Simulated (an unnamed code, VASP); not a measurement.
# BeS in two plane-wave programs

One calculation is typed for both programs; each brings its own data sets and cutoff. How far apart do they land?

Main program and level: unnamed code; plane waves, with VASP 6.6.1 beside it; band structure at PBE0.

## 1. The starting structure

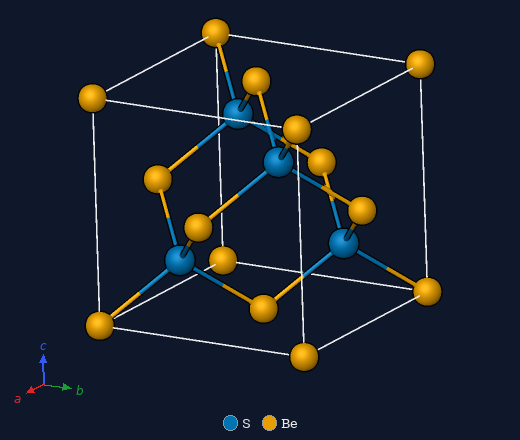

The starting structure, seen slightly off an axis (sulfur blue, beryllium orange). This picture shows the conventional cell, with its axes. Bonds to atoms that aren't drawn are left out. Some periodic images of atoms are drawn too.

Structure file:

```cif
data_structure
_symmetry_space_group_name_H-M 'F-43m'
_symmetry_Int_Tables_number 216
_cell_length_a 4.8703
_cell_length_b 4.8703
_cell_length_c 4.8703
_cell_angle_alpha 90.000
_cell_angle_beta 90.000
_cell_angle_gamma 90.000
_cell_volume 115.52
loop_
_atom_site_label
_atom_site_type_symbol
_atom_site_symmetry_multiplicity
_atom_site_Wyckoff_symbol
_atom_site_fract_x
_atom_site_fract_y
_atom_site_fract_z
_atom_site_occupancy
S1 S 4 d 0.25000 0.25000 0.75000 1
Be1 Be 4 a 0.00000 0.00000 0.00000 1
```

## 2. The unnamed code: band structure, PBE0

The unnamed code runs on its default PAW (the set named soft_2) files.

The same path points are solved in both programs, so levels can be compared one by one.

Contents of input.yaml:

```yaml
crystal:
  lattice:
    - [0.0, 2.4351516489, 2.4351516489]
    - [2.4351516489, 0.0, 2.4351516489]
    - [2.4351516489, 2.4351516489, 0.0]
  atoms:
    - { symbol: S, position: [0.25, 0.25, 0.25] }
    - { symbol: Be, position: [0.0, 0.0, 0.0] }
hamiltonian:
  xc: pbe0
  pseudopotentials: { kind: paw }
kpoints:
  mp_grid: { grid: [5, 5, 5] }
  band_path:
    path:
      - [0.0, 0.0, 0.0]
      - [0.5, 0.0, 0.5]
      - [0.5, 0.22222, 0.72222]
      - [0.40278, 0.34722, 0.75]
      - [0.125, 0.125, 0.25]
      - [0.27778, 0.27778, 0.27778]
      - [0.55556, 0.38889, 0.55556]
      - [0.58333, 0.25, 0.66667]
      - [0.5, 0.30556, 0.69444]
      - [0.48611, 0.48611, 0.52778]
      - [0.625, 0.25, 0.625]
      - [0.5, 0.0, 0.5]
    npoints: 1
scf:
  occupations: { method: gaussian, width: 0.03 }
  n_extra_bands: 7
output:
  forces: true
  stress: true
  eigenvalues: true
```

Launch:

```
> dft run input.yaml --threads 4 --pin off --max-ram 9216MiB --backend cpu --events-out ev --progress --plain --runs-dir out
```

Numbers of over 12 decimals in the logs are rounded to 6 here.

The log of the run:

```text
Warning: output.stress: scf.convergence.dr2_threshold = 1e-7 eV (the SCF's general default) is looser than the 2e-10 eV advised for a printed stress (1e-10 eV for each atom of the cell: 2). What an SCF threshold leaves in a stress goes as its square root, and in the free energy as the threshold itself, and one threshold admits the most on a small cell: [figures from the program's tests cut] Set scf.convergence.dr2_threshold to 2e-10 eV or tighter. The threshold is an SCF's pass mark: one that does not reach it within its budget of iterations ends unconverged, or closes short of it on a stop that the run arms, and scf.convergence.dr2_threshold's page says what that costs each kind of run
Warning: output.stress: scf.exx.energy_threshold = 1e-6 eV is looser than the 2e-8 eV advised for a stress under a hybrid functional (1e-8 eV for each atom of the cell: 2). Every SCF of the exchange loop can meet its threshold on dr2 while the loop round them stops early: no threshold on dr2 bounds what that leaves in the stress. Set scf.exx.energy_threshold to 2e-8 eV or tighter. The threshold is the loop's pass mark: a loop that does not reach it within its budget of cycles ends unconverged, and scf.exx.energy_threshold's page has the law
scf.n_extra_bands = 7 over 4 filled bands (N_el = 8.0): the run solves 11 bands
Engine: dft, aarch64-unknown-linux-gnu
Pseudopotentials: kind: paw
Pseudopotential: S, paw, valence charge 6, recommended cutoff 420 eV (normal), S.paw
Pseudopotential: Be, paw, valence charge 2, recommended cutoff 420 eV (normal), Be.paw
Functional definition: PBE0
  parameter a = 0.25
  parameter kappa = 0.804
  parameter beta = 0.066725
  exchange = (1 - a)*pbe_x(kappa = kappa, mu = beta*pi^2/3) + a*exact_x
  correlation = pbe_c(beta = beta)
Crystal: 2 atoms, lattice volume = 28.881 Å³
Basis set: ecut = 420 eV, 537 PW (Γ), exchange–correlation on 48×48×48 points (8 copies of the dense FFT grid, shifted against one another)
Bands: 11, of which v1, the nominal top of the filled ones, is band 4 counted from 1 (3 counted from 0)
Symmetry: 24 space group operations
Space group: F-43m (ITA 216), of the structure as read, at distance tolerance 3.1e-5 Å
k-points: 10 of 125 (time reversal used)
Non-local potential: S, projectors of the file, l = 0: 2, l = 1: 2, l = 2: 2
Non-local potential: Be, projectors of the file, l = 0: 2, l = 1: 2, l = 2: 1
PAW form: soft (Blöchl's): semilocal exchange-correlation on the pseudo side does not see the compensation charge
PAW frozen core: S, regenerated for the run's functional, and the local potential with it (the file was generated under x = pbe(κ = 0.804, μ = 0.219515), c = pbe(β = 0.066725))
PAW frozen core: Be, regenerated for the run's functional, and the local potential with it (the file was generated under x = pbe(κ = 0.804, μ = 0.219515), c = pbe(β = 0.066725))
PAW one-centre angular grid: S, 110 points (default); XC on 64 Gauss nodes
PAW one-centre angular grid: Be, 110 points (default); XC on 64 Gauss nodes
Initial density: superposition of atomic densities (neutral atoms: chi_scale 0, normalization atom), corrected by the library's trained network
Initial wavefunctions: pseudopotential atomic-orbital guess
Functional: x = pbe(κ = 0.804, μ = 0.219515), c = pbe(β = 0.066725), warm-up for x = 0.75 pbe(κ = 0.804, μ = 0.219515) + 0.25 exact, c = pbe(β = 0.066725)
SCF iter   1: F=—  HF=-996.950888 eV  |F-HF|=—  |Δ(HF+E_count)|=         —  Δρ=7.57e-4  dr2=1.25e-4  ethr=1.77e-3  ⟨swp⟩=2.0  Hψ=787  notcnv=0
preconditioner: auto → none  [insulator: Δε(μ)=3.414 eV  Ē_g=15.528 eV  σ=0.030 eV  W_gap=1.00  n_scr=0 (ndim 8)  ℏωp=19.5 eV  f_vac=0.000  D(μ)=0.00/eV (n_scr^D=0)]
SCF iter   2: F=-996.950557 eV  HF=-996.950498 eV  |F-HF|=5.93e-5  |Δ(HF+E_count)|=   3.90e-4  Δρ=3.21e-4  dr2=1.70e-5  ethr=1.56e-6  ⟨swp⟩=2.7  Hψ=178  notcnv=0  defer=4
SCF 1 stopped early in 2 iterations: F = -996.950557 eV  dr2 = 1.70e-5
  greatest PAW one-centre occupation: 0.849 electrons in one spin orbital (limit 2), on the S atom at site 0 (counted from 0), in its partial waves of l = 0
Initial density: handed on by an earlier stage of this run
Initial wavefunctions: those handed on with the density
Functional: x = 0.75 pbe(κ = 0.804, μ = 0.219515) + 0.25 exact, c = pbe(β = 0.066725)
Frozen-core exchange: fock
SCF iter   1: F=—  HF=-998.003477 eV  |F-HF|=—  |Δ(HF+E_count)|=         —  Δρ=3.45e-3  dr2=2.68e-3  ethr=2.12e-6  ⟨swp⟩=7.4  Hψ=545  notcnv=0
preconditioner: auto → none  [insulator: Δε(μ)=5.088 eV  Ē_g=18.241 eV  σ=0.030 eV  W_gap=1.00  n_scr=0 (ndim 8)  ℏωp=19.5 eV  f_vac=0.000  D(μ)=0.00/eV (n_scr^D=0)]
SCF iter   2: F=—  HF=-998.002520 eV  |F-HF|=—  |Δ(HF+E_count)|=   9.57e-4  Δρ=1.58e-3  dr2=6.54e-4  ethr=2.12e-6  ⟨swp⟩=3.0  Hψ=207  notcnv=0
SCF iter   3: F=—  HF=-998.004443 eV  |F-HF|=—  |Δ(HF+E_count)|=   1.92e-3  Δρ=5.47e-4  dr2=9.48e-5  ethr=2.12e-6  ⟨swp⟩=3.2  Hψ=201  notcnv=0  defer=1
iter 4 solved again at ethr=2.04e-8 eV; its pass at ethr=1.06e-6 eV (dr2=1.63e-6 eV) is discarded
SCF iter   4: F=—  HF=-998.004415 eV  |F-HF|=—  |Δ(HF+E_count)|=   2.88e-5  Δρ=8.15e-5  dr2=6.09e-6  ethr=2.04e-8  ⟨swp⟩=3.1  Hψ=409  notcnv=0
SCF iter   5: F=-998.004441 eV  HF=-998.004441 eV  |F-HF|=1.48e-7  |Δ(HF+E_count)|=   2.62e-5  Δρ=7.50e-5  dr2=1.57e-6  ethr=2.04e-8  ⟨swp⟩=3.2  Hψ=196  notcnv=0
SCF 2 stopped early in 5 iterations: F = -998.004441 eV  dr2 = 1.57e-6
  greatest PAW one-centre occupation: 0.855 electrons in one spin orbital (limit 2), on the S atom at site 0 (counted from 0), in its partial waves of l = 0
hybrid outer 1: dexx = +2.403e-3 eV, tail = 4.72e-6 eV
Frozen-core exchange: fock
SCF iter   1: F=—  HF=-998.004451 eV  |F-HF|=—  |Δ(HF+E_count)|=         —  Δρ=3.58e-5  dr2=4.79e-7  ethr=2.95e-7  ⟨swp⟩=4.8  Hψ=277  notcnv=0
preconditioner: auto → none  [insulator: Δε(μ)=5.119 eV  Ē_g=18.242 eV  σ=0.030 eV  W_gap=1.00  n_scr=0 (ndim 8)  ℏωp=19.5 eV  f_vac=0.000  D(μ)=0.00/eV (n_scr^D=0)]
SCF iter   2: F=-998.004451 eV  HF=-998.004451 eV  |F-HF|=2.13e-9  |Δ(HF+E_count)|=   1.44e-7  Δρ=8.62e-6  dr2=7.43e-9  ethr=4.52e-9  ⟨swp⟩=2.3  Hψ=153  notcnv=0
SCF 3 converged in 2 iterations: F = -998.004451 eV  dr2 = 7.43e-9
  Residual-converged pass: ⟨swp⟩=3.5  Hψ=197  notcnv=0  max |occ|·‖R‖ = 2.4e-6 eV (tolerance 2.4e-6 eV)  dr2=7.11e-9  dr2_onsite=1.70e-10  max |Δocc| = 0.0e0
hybrid outer 2: dexx = +2.552e-8 eV, tail = 1.57e-8 eV, Δε = 1.35e-3 eV (about 1.30e-4 eV left of the loop's levels)
NSCF: frozen V_eff on 12 k-points
hybrid SCF converged: 2 outer / 7 inner (+2 warm-up), last move |dexx| = 2.55e-8 eV, tail = 1.57e-8 eV
Stability not checked: this state was not tested for a lower state beside it, because the functional holds exact exchange (a hybrid, or Hartree-Fock), whose exchange loop this test does not read (fock_operator; see scf.lower_state_search)
Free energy (F): -998.004451 eV
Frozen-core exchange: fock
Harris-Foulkes:  -998.004451 eV  (|F-HF|=2.13e-9)
Internal energy: -998.004451 eV  (E = F + TS)
E sigma→0 (E₀):  -998.004451 eV
Fermi energy:    6.737789 eV
--- Per-component energies (eV) ---
  E_band       = -11.699289
  E_kinetic    = 127.796406
  E_local      = -116.691465  (includes V_loc(G=0)·N_el)
  E_nonlocal   = 32.442793
  E_hartree    = 36.151764
  E_xc         = -90.473460
  E_vxc        = -84.374724  (∫ρ·V_xc dr)
  E_exx        = -17.532107  (= α·E_x^exact, valence–valence)
  E_paw        = -670.035928  (= ΣΔE_a)
  E_vpaw       = -8.111475  (= ΣTr[D̂ρ^β])
  E_aug_tail   = 0.000001  (compensation charges beyond the density's cutoff)
  E_ewald      = -299.566332
  E_core_change = -0.096121  (= ΣΔE_core)
  E_smearing   = -0.000000  (= −TS)
  E_closure    = -0.000001  (closes the sum)
  Σ components = -998.004451   (vs F -998.004451, Δ=0.00e0)
--- Forces (eV/Å), atoms counted from 1 ---
  atom   1  S      0.00000000    -0.00000000    -0.00000000
  atom   2  Be     0.00000000     0.00000000    -0.00000000
  max |Σ_I F_I| component: 4.11e-16 eV/Å
--- Stress (GPa, compression-positive) ---
       -0.943588      -0.000000      -0.000000
       -0.000000      -0.943588       0.000000
       -0.000000       0.000000      -0.943588
  P = ⅓ Tr σ = -0.9436 GPa (-9.436 kbar)
--- Band table (eV; the first three rows and the last of 10) ---
  k-point 0: bands = [-10.8728, 4.1785, 4.1785, 4.1785, 11.7952, 11.7952, 11.7952, 11.8552, ... 3 higher]
  k-point 1: bands = [-10.3951, 1.5191, 3.7184, 3.7184, 11.6084, 12.5572, 12.5572, 14.6115, ... 3 higher]
  k-point 2: bands = [-9.3617, -1.6306, 3.1454, 3.1454, 11.4974, 12.7629, 12.7629, 17.1809, ... 3 higher]
  k-point 9: bands = [-8.6838, -0.8210, 0.3551, 1.3987, 12.0520, 13.3199, 14.3566, 17.6079, ... 3 higher]
```

It took 11 s on 4 threads of Arm Neoverse V1, shared host; peak memory 0.52 GiB.

## 3. VASP: band structure, PBE0

The same cell, functional, mesh and smearing now go to VASP, with its own data sets and cutoff.

Lines of VASP's logs that name or quote its potential files are left out.

Contents of INCAR:

```
SYSTEM = BeS
PREC = Accurate
ENCUT = 350
EDIFF = 1E-06
NELM = 100
ISMEAR = 0
SIGMA = 0.03
LREAL = .FALSE.
ALGO = Normal
LHFCALC = .TRUE.
AEXX = 0.25
GGA = PE
LASPH = .TRUE.
NBANDS = 10
PRECFOCK = Fast
HFRCUT = -1
LORBIT = 11
LWAVE = .FALSE.
LCHARG = .FALSE.
KPAR = 4
```

Contents of POSCAR:

```
BeS
1.0
    0.0000000000      2.4351516489      2.4351516489
    2.4351516489      0.0000000000      2.4351516489
    2.4351516489      2.4351516489      0.0000000000
S Be
1 1
Direct
    0.2500000000      0.2500000000      0.2500000000
    0.0000000000      0.0000000000      0.0000000000
```

Contents of KPOINTS:

```
Automatic mesh
0
Gamma
5 5 5
0 0 0
```

Contents of KPOINTS_OPT:

```
Line mode
10
Line-mode
Reciprocal
  0.00000000   0.00000000   0.00000000 GAMMA
  0.50000000   0.00000000   0.50000000 X

  0.50000000   0.00000000   0.50000000 X
  0.50000000   0.25000000   0.75000000 W

  0.50000000   0.25000000   0.75000000 W
  0.37500000   0.37500000   0.75000000 K

  0.37500000   0.37500000   0.75000000 K
  0.00000000   0.00000000   0.00000000 GAMMA

  0.00000000   0.00000000   0.00000000 GAMMA
  0.50000000   0.50000000   0.50000000 L

  0.50000000   0.50000000   0.50000000 L
  0.62500000   0.25000000   0.62500000 U

  0.62500000   0.25000000   0.62500000 U
  0.50000000   0.25000000   0.75000000 W

  0.50000000   0.25000000   0.75000000 W
  0.50000000   0.50000000   0.50000000 L

  0.50000000   0.50000000   0.50000000 L
  0.37500000   0.37500000   0.75000000 K

  0.62500000   0.25000000   0.62500000 U
  0.50000000   0.00000000   0.50000000 X
```

The projector-augmented-wave data sets are S and Be (PBE family, release 64).

Launch:

```
> mpirun -np 4 vasp_std
```

The log of the run:

```text
[banner, memory and clock lines left out]
running    4 mpi-ranks, on    1 nodes
 distrk:  each k-point on    1 cores,    4 groups
 distr:  one band on    1 cores,    1 groups

 POSCAR found type information on POSCAR S Be
 POSCAR found :  2 types and       2 ions
 LDA part: xc-table for (Slater+PW92), standard interpolation
 found WAVECAR, reading the header
 POSCAR, INCAR and KPOINTS ok, starting setup
 FFT: planning ... GRIDC
 FFT: planning ... GRID_SOFT
 FFT: planning ... GRID
 HFRCUT set to (new)   9.516483
 reading WAVECAR
 the WAVECAR file was read successfully
 initial charge from wavefunction
 entering main loop
       N       E                     dE             d eps       ncg     rms          rms(c)
DAV:   1    -0.119694485023E+02   -0.11969E+02   -0.52851E-01   228   0.568E+00    0.245E+00
DAV:   2    -0.119737791328E+02   -0.43306E-02   -0.10683E-02   242   0.718E-01    0.181E+00
DAV:   3    -0.119727711691E+02    0.10080E-02   -0.10213E-03   236   0.190E-01    0.107E+00
DAV:   4    -0.119725029188E+02    0.26825E-03   -0.38678E-04   246   0.104E-01    0.634E-01
DAV:   5    -0.119724271400E+02    0.75779E-04   -0.60827E-05   258   0.455E-02    0.363E-01
DAV:   6    -0.119723987753E+02    0.28365E-04   -0.92270E-06   244   0.236E-02    0.201E-01
DAV:   7    -0.119723891166E+02    0.96587E-05   -0.39836E-06   224   0.161E-02    0.109E-01
DAV:   8    -0.119723862388E+02    0.28778E-05   -0.16372E-06   206   0.100E-02    0.577E-02
DAV:   9    -0.119723854415E+02    0.79724E-06   -0.55898E-07   130   0.604E-03
   1 F= -.11972385E+02 E0= -.11972385E+02  d E =-.115764E-11
 Start KPOINTS_OPT (optional k-point list driver)
k-point batch [1-10\100]
       N       E                     dE             ncg
DAV:   1     0.152079877915E+03   -0.11673E+04      200
DAV:   2    -0.139882466810E+03   -0.29196E+03      260
DAV:   3    -0.157985283906E+03   -0.18103E+02      274
DAV:   4    -0.158167900254E+03   -0.18262E+00      266
DAV:   5    -0.158169195743E+03   -0.12955E-02      262
DAV:   6    -0.158169205146E+03   -0.94032E-05      258
DAV:   7    -0.158169205247E+03   -0.10053E-06      246
[...]
k-point batch [91-100\100]
       N       E                     dE             ncg
DAV:   1     0.198345107452E+02   -0.30086E+04      200
DAV:   2    -0.230144011860E+03   -0.24998E+03      280
DAV:   3    -0.243253428325E+03   -0.13109E+02      300
DAV:   4    -0.243377553309E+03   -0.12412E+00      308
DAV:   5    -0.243378037598E+03   -0.48429E-03      302
DAV:   6    -0.243378038746E+03   -0.11487E-05      290
DAV:   7    -0.243378038750E+03   -0.34712E-08      310
```

OUTCAR, selected parts (step 3):

```text
ion  position               nearest neighbor table
   1  0.250  0.250  0.250-   2 2.11   2 2.11   2 2.11   2 2.11
   2  0.000  0.000  0.000-   1 2.11   1 2.11   1 2.11   1 2.11

  LATTYP: Found a face centered cubic cell.
 ALAT       =     4.8703032978

 Subroutine GETGRP returns: Found 24 space group operations
 (whereof 24 operations were pure point group operations)

The static configuration has the point symmetry T_d .

 Found     10 irreducible k-points:

   k-points           NKPTS =     10   k-points in BZ     NKDIM =    125   number of bands    NBANDS=     10

   dimension x,y,z NGX =    24 NGY =   24 NGZ =   24
   dimension x,y,z NGXF=    48 NGYF=   48 NGZF=   48

   ENCUT  =  350.0 eV  25.72 Ry    5.07 a.u.   5.25  5.25  5.25*2*pi/ulx,y,z

   NELECT =       8.0000    total number of electrons

 k-points in reciprocal lattice and weights: Automatic mesh
   0.00000000  0.00000000  0.00000000       0.008
   0.20000000  0.00000000  0.00000000       0.064
   0.40000000  0.00000000  0.00000000       0.064
   0.20000000  0.20000000  0.00000000       0.048
   0.40000000  0.20000000  0.00000000       0.192
  -0.40000000  0.20000000  0.00000000       0.192
  -0.20000000  0.20000000  0.00000000       0.096
   0.40000000  0.40000000  0.00000000       0.048
  -0.40000000  0.40000000  0.00000000       0.096
  -0.40000000  0.40000000  0.20000000       0.192

  exchange ACFDT corr.  =         0.00000000  see jH, gK, PRB 81, 115126

 average (electrostatic) potential at core
       1 -82.2776       2 -32.2907

 E-fermi :   3.1489

 k-point     1 :       0.0000    0.0000    0.0000
  band No.  band energies     occupation
      1     -12.0282      2.00000
      2       3.0158      2.00000
      3       3.0158      2.00000
      4       3.0158      2.00000
      5      10.6350      0.00000
      6      10.6350      0.00000
      7      10.6350      0.00000
      8      10.6942      0.00000
      9      18.0419      0.00000
    ...

 k-point     2 :       0.2000    0.0000    0.0000
  band No.  band energies     occupation
      1     -11.5572      2.00000
      2       0.3648      2.00000
      3       2.5588      2.00000
      4       2.5588      2.00000
      5      10.4514      0.00000
      6      11.3994      0.00000
      7      11.3994      0.00000
      8      13.4529      0.00000
      9      16.9463      0.00000
    ...

 k-point     3 :       0.4000    0.0000    0.0000
  band No.  band energies     occupation
      1     -10.5192      2.00000
      2      -2.7911      2.00000
      3       1.9832      2.00000
      4       1.9832      2.00000
      5      10.3393      0.00000
      6      11.6092      0.00000
      7      11.6092      0.00000
      8      16.0190      0.00000
      9      18.9358      0.00000
    ...

  energy-cutoff  :      350.00
  volume of cell :       28.88
      direct lattice vectors                 reciprocal lattice vectors
     0.000000000  2.435151649  2.435151649    -0.205326022  0.205326022  0.205326022
     2.435151649  0.000000000  2.435151649     0.205326022 -0.205326022  0.205326022
     2.435151649  2.435151649  0.000000000     0.205326022  0.205326022 -0.205326022

 POSITION                                       TOTAL-FORCE (eV/Angst)
 -----------------------------------------------------------------------------------
      1.21758      1.21758      1.21758        -0.000000     -0.000000     -0.000000
      0.00000      0.00000      0.00000         0.000000      0.000000      0.000000
 -----------------------------------------------------------------------------------
    total drift:                               -0.000000      0.000000      0.000000

  FREE ENERGIE OF THE ION-ELECTRON SYSTEM (eV)
  ---------------------------------------------------
  free  energy   TOTEN  =       -11.9723854415 eV

  energy  without entropy=      -11.9723854415  energy(sigma->0) =      -11.97238544

 total charge
# of ion       s       p       d       tot
------------------------------------------
    1        1.298   2.546   0.000   3.845
    2        0.380   0.639   0.000   1.019
--------------------------------------------------
tot          1.679   3.185   0.000   4.864

[... 3 further parts left out ...]
```

## 4. Side by side

Known differences besides the PAW data sets themselves: exact exchange at q = 0 is treated differently, which shows on coarse meshes; VASP keeps PBE cores, the unnamed code makes them for the functional; the cutoff is 420 eV in the unnamed code and 350 eV in VASP; VASP takes a coarser grid for exact exchange (PRECFOCK = Fast). Total energies have different zeros and are not compared.

Both answers:

```
                     quantity  unnamed  VASP  difference
gap over the path points (eV)   4.803  4.802      +0.002
```

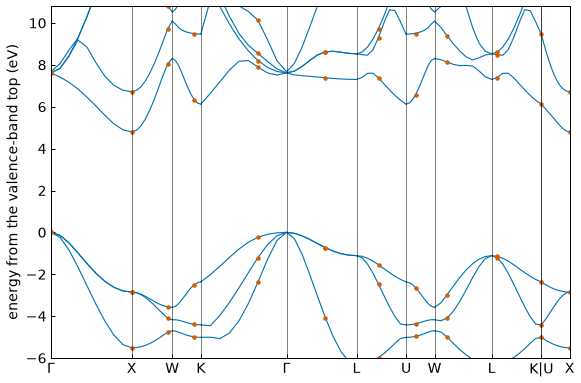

Bands from VASP (lines) and levels from the unnamed code (dots). Dots without a line are higher empty bands that the VASP plot leaves out.

Levels at points of the path, from each program's valence-band top (eV; 3 filled, then empty):

```
k (reciprocal lattice)                            unnamed                               VASP
     0.000 0.000 0.000      0.00 0.00 0.00 7.62 7.62 7.62      0.00 0.00 0.00 7.62 7.62 7.62
     0.500 0.000 0.500  -5.52 -2.85 -2.85 4.80 6.71 15.17  -5.51 -2.85 -2.85 4.80 6.72 15.19
     0.500 0.222 0.722  -4.77 -4.09 -3.56 8.05 9.71 10.80  -4.77 -4.09 -3.56 8.05 9.73 10.81
     0.403 0.347 0.750  -4.99 -4.40 -2.49 6.33 9.47 12.44  -4.99 -4.39 -2.49 6.33 9.49 12.46
     0.125 0.125 0.250   -2.38 -1.21 -0.24 7.89 8.21 8.55   -2.38 -1.21 -0.23 7.89 8.21 8.55
     0.278 0.278 0.278   -4.08 -0.73 -0.73 7.38 8.62 8.62   -4.08 -0.73 -0.73 7.39 8.63 8.63
     0.556 0.389 0.556   -5.98 -2.48 -1.55 7.38 9.30 9.73   -5.97 -2.47 -1.54 7.38 9.31 9.74
     0.583 0.250 0.667  -4.96 -4.37 -2.64 6.57 9.50 12.13  -4.96 -4.37 -2.63 6.57 9.52 12.15
     0.500 0.306 0.694  -5.01 -4.09 -2.97 8.12 9.36 11.16  -5.00 -4.08 -2.97 8.13 9.37 11.18
     0.486 0.486 0.528   -6.31 -1.22 -1.14 7.40 8.48 8.60   -6.30 -1.22 -1.14 7.40 8.49 8.61
```

Among the levels compared (up to four filled and three empty ones at each point), filled levels agree within 8 meV and empty ones within 29 meV.

## 5. Results

```json
{
 "difference in gap over the path points (band structure, PBE0)": "0.0016 eV"
}
```

What this shows: The difference in gap over the path points is 0.0016 eV (band structure, PBE0), within the 0.08 eV picked in this series as the mark of a large difference. Differences of this kind measure data sets and numerical settings, not the functional's error against experiment.

[Lines on the potential files, build, host, timing and source positions are cut from VASP's logs without a mark.]

[Logs are printed without paths, hosts, clocks, repeated set-up lines and the standing remarks that a program may print on its own settings, such as how far it seeks lower states.]

[Hosts, paths, dates, database ids (printed as entryN), source tags and the programs' standing remarks are cut or masked in the printed files.]
